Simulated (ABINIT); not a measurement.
# TiAl: what the fields show

Input

```
ndtset 2

pp_dirpath "./"
pseudos "Ti.upf, Al.upf"

acell 3*1.0
rprim
     5.3617199334     0.0000000000     0.0000000000
     0.0000000000     5.3617199334     0.0000000000
     0.0000000000     0.0000000000     7.6705873125
ntypat 2
znucl 22 13
natom 2
typat 1 2
xred
     0.0000000000     0.0000000000     0.0000000000
     0.5000000000     0.5000000000     0.5000000000

ecut 42.0

ixc -116133

occopt 3
tsmear 0.00183747

nstep 100

iomode 3
prtwf 0
prteig 0
prtebands 0
enunit 1
prtden1 1
prtvha1 1
prtvclmb1 1
prtpot1 1
prtelf1 1

kptopt1 1
ngkpt1 9 9 7
nshiftk1 1
shiftk1 0.0 0.0 0.0
nband1 12
tolvrs1 1.0e-10

iscf2 -2
getden2 1
nband2 18
nbdbuf2 4
tolwfr2 1.0e-11
kptopt2 -7
ndivsm2 6
prteig2 1
prtvol2 -3
kptbounds2
     0.0000000000     0.0000000000     0.0000000000
     0.0000000000     0.5000000000     0.0000000000
     0.5000000000     0.5000000000     0.0000000000
     0.0000000000     0.0000000000     0.0000000000
     0.0000000000     0.0000000000     0.5000000000
     0.0000000000     0.5000000000     0.5000000000
     0.5000000000     0.5000000000     0.5000000000
     0.0000000000     0.0000000000     0.5000000000
```

Run with:

```sh
abinit run.abi > log 2>&1
```

Below, planes, directions and counts refer to the conventional cell (a = 2.84 Å, b = 2.84 Å, c = 4.06 Å, α = 90.00°, β = 90.00°, γ = 90.00°).

Space group P4/mmm; computed pressure about −4 GPa in this cell.

Method: ABINIT, Kohn-Sham DFT of a periodic cell, PBEsol, PseudoDojo NC SR PBEsol v0.4.1 standard.

The density is the valence pseudo-density of a pseudopotential calculation; it isn't the true density close to the nuclei.

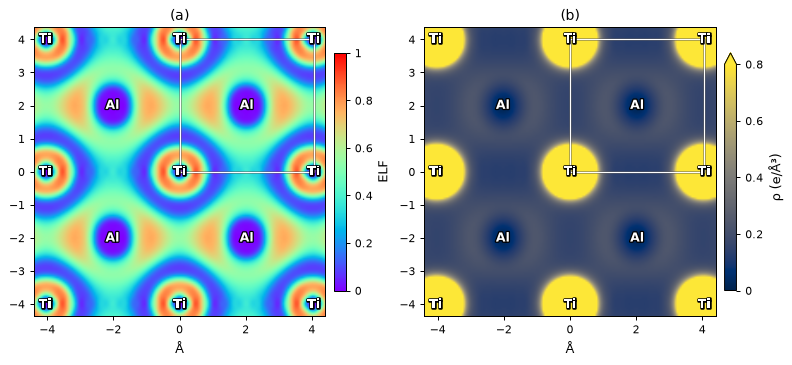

Figure 1. (a) ELF; (b) valence charge density (pseudo) on the (11̄0) plane of the conventional cell.

**Describe what can be read from this map.**

Atoms in the plane: Ti and Al.
Ti–Al (2.85 Å): ρ is about 0.2 e/Å³ halfway; the ELF is about 0.35 at the midpoint.
Between the atoms the lowest density in this plane is 0.13 e/Å³.
The features right at Ti lie inside the core regions, where the map follows smoothed inner orbitals and isn't to be read closely.

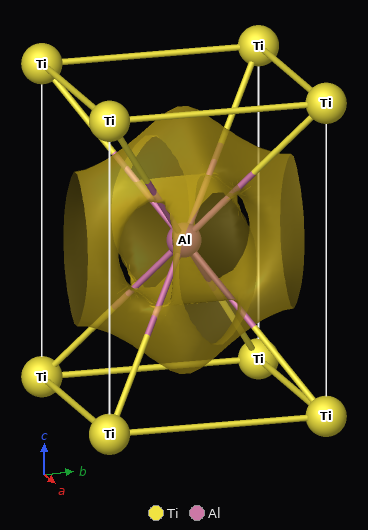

Figure 2. Isosurface of the ELF at 0.6 (yellow), seen slightly off an axis. Core shells and regions of very low density are left out. Sticks mark near contacts.

**Where are the electrons localised?**

The ELF exceeds this value in sheets that run through the cell in two directions, counted in one cell of 2 atoms. Regions shared between cells count once.


Ti–Ti (2.84 Å): the ELF is about 0.30 at the midpoint: no shared electron pair shows on this line. Al–Al (2.84 Å): the ELF peaks at about 0.70 between the atoms.

Cost: the PBEsol band structure behind this (2 atoms in its input) needed 89 s on one thread of Arm Neoverse V2. The host was shared with other jobs, which can slow a run.
